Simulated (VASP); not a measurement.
# Density of states of SnO₂

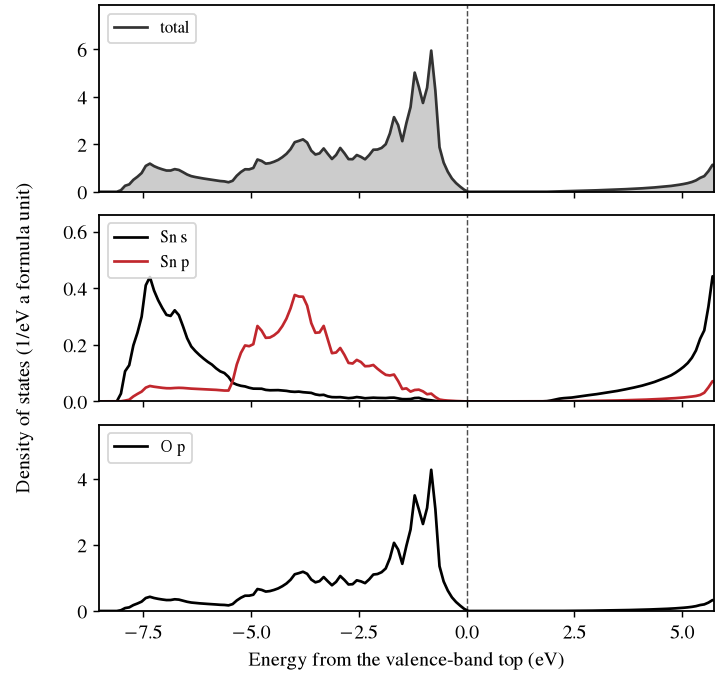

SnO₂ in the tetragonal space group P4₂/mnm, with a = 4.765 Å and c = 3.208 Å. Calculated in VASP with the r²SCAN functional (a plane-wave cutoff of 520 eV and 10 × 10 × 14 k-points). The cell was relaxed with r²SCAN. Zero is the top of the valence band.

A gap of 1.73 eV parts the filled from the empty states on this mesh. The filled states reach without a break from zero down to about −8.0 eV and hold 12 electrons a formula unit; taken together they are mostly O p (about 60 %). The run's other 14 electrons a formula unit lie deeper. In the first eV above the gap the states are mainly Sn s (about 45 %). Gaps from r²SCAN tend to be too small. Just above the gap the states are so sparse that the curve seems empty up to about 2.6 eV. The curves by orbital and the shares of the total count only what lies inside spheres round the atoms; the rest lies between them. Spin–orbit coupling is left out.

Measured cost: 16 min on 2 MPI ranks of AMD EPYC 7R43 (Zen 3), shared host (VASP, SCF and DOS, r2SCAN, SnO2, 6 atoms, k-mesh 10×10×14, cutoff 520 eV).
